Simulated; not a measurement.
# Magnetic order in a calculation of ZrCrF₆

ZrCrF₆ (space group Fm3̄m, No. 225). Collinear spins, PBEsol+U. Red arrows stand for moments up, blue ones for moments down; the arrows' direction in space is only a way to draw them. Other atoms are drawn small. Thin lines mark a cell that repeats in the calculation.

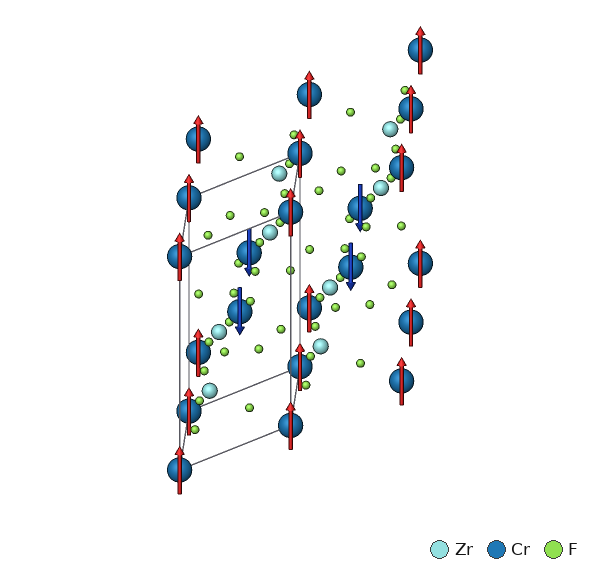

The Cr atoms carry 3.24 μB each, as the program attributes them to the atoms. Counted once each, as many moments point up as down, so the order is antiferromagnetic; the picture shows some atoms more than once. Seen from any one Cr atom, of the 12 Cr at 5.88 Å, 6 are parallel and 6 antiparallel. One run doesn't tell whether another order has a lower energy.

Measured cost: 33 s on 4 threads of Arm Neoverse V1, shared host (SCF, PBEsol+U, spin-polarised, ZrCrF6, 16 atoms, k-mesh 6×6×3, cutoff 420 eV).
